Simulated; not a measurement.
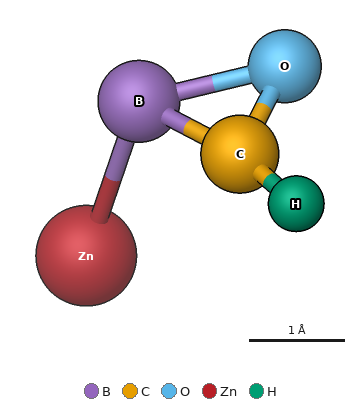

**Figure 1.** The structure as given in the input (ball-and-stick view, seen at a tilt). Sticks mark near contacts. Bond lengths as drawn: B–C 1.49 Å, B–O 1.58 Å, B–Zn 2.16 Å, C–H 1.09 Å and C–O 1.28 Å.

# CHBOZn: single-point calculation

The run: single-point calculation of CHBOZn. Method and program: RKS wB97M-V/def2-TZVPP.

The geometry comes from this level: PBE0-D4/def2-TZVP.

Input:
```yaml
crystal:
  periodic: [false, false, false]
  atoms:
    - {symbol: B, position_ang: [-0.873871, -0.175396, 0.400295]}
    - {symbol: C, position_ang: [0.501786, 0.397531, 0.283260]}
    - {symbol: O, position_ang: [-0.360438, 1.153632, -0.293253]}
    - {symbol: Zn, position_ang: [-0.827964, -2.013682, -0.733266]}
    - {symbol: H, position_ang: [1.560489, 0.637913, 0.342962]}
basis:
  gaussian: {orbitals: def2-TZVPP}
hamiltonian: {xc: {name: wB97M-V}}
```

Run as:
```bash
dft run in.yaml --threads 2 --pin off --events-out ev --progress --plain --max-ram 4352MiB
```

Log:
```
Functional definition: wB97M-V
  name "wB97M-V"
  cite "Mardirossian & Head-Gordon, J. Chem. Phys. 144, 214110 (2016) doi:10.1063/1.4952647"
  cite "Becke, J. Chem. Phys. 107, 8554 (1997) doi:10.1063/1.475007"
  cite "Vydrov & Van Voorhis, J. Chem. Phys. 133, 244103 (2010) doi:10.1063/1.3521275"
  # Of w^i u^j: cxij and so on, Table III.
  parameter omega = 0.3/bohr
  parameter cx = 0.15
  parameter cx01 = 1.007
  parameter cx10 = 0.259
  parameter css00 = 0.443
  parameter css04 = -1.437
  parameter css10 = -4.535
  parameter css20 = -3.390
  parameter css43 = 4.278
  parameter cos00 = 1.000
  parameter cos10 = 1.358
  parameter cos20 = 2.924
  parameter cos21 = -8.812
  parameter cos60 = -1.390
  parameter cos61 = 9.142
  parameter b = 6.0
  parameter c = 0.01
  gx(w, u) = 1 - cx + cx01*u + cx10*w
  gss(w, u) = css00 + css04*u^4 + css10*w + css20*w^2 + css43*w^4*u^3
  gos(w, u) = cos00 + cos10*w + (cos20 + cos21*u)*w^2 + (cos60 + cos61*u)*w^6
  exchange = spin_sum(e_x_unif_sr(omega)*gx(b97_w, b97_u_x)) + cx*exact_x_sr(omega) + exact_x_lr(omega)
  correlation = spin_sum(e_c_pw_mod_same_spin*gss(b97_w, b97_u_same))
      + integral(e_c_pw_mod_opposite_spin*gos(b97_w_opposite, b97_u_opposite)) + vv10(b, c)
1095 factors; their error is unknown
201 factors; integrals over basis functions are off by at most 2.4e-5 eV
mean field evaluation 1: about -52180.8095 eV, gradient 6.1e1 eV
mean field evaluation 2: about -52157.0088 eV, gradient 1.3e2 eV
mean field evaluation 4: about -52189.3487 eV, gradient 1.1e1 eV
mean field evaluation 8: about -52189.6276 eV, gradient 3.4e-1 eV
mean field evaluation 16: about -52189.6757 eV, gradient 4.6e-3 eV
mean field -52189.67572352 eV, -1917.9352074064 hartree, gradient 3.1e-5 eV, S^2 0.000000; 0 other end points of the search recorded, 0 dependent functions left out
reference -52189.67576613 eV, -1917.9352089725 hartree; 25, 25 occupied and 146, 146 virtual orbitals, 1095 factors
Total energy: -52189.67576613 eV, -1917.9352089725 hartree
```

Summary:

```csv
quantity,value
outcome,converged
total energy,−52189.6758 eV
SCF solution under orbital rotations,stable
hardware,"2 threads of Arm Neoverse V1, 95 GiB of memory available, shared host"
wall time,12 s (CPU time 23 s)
peak memory,0.46 GiB
```
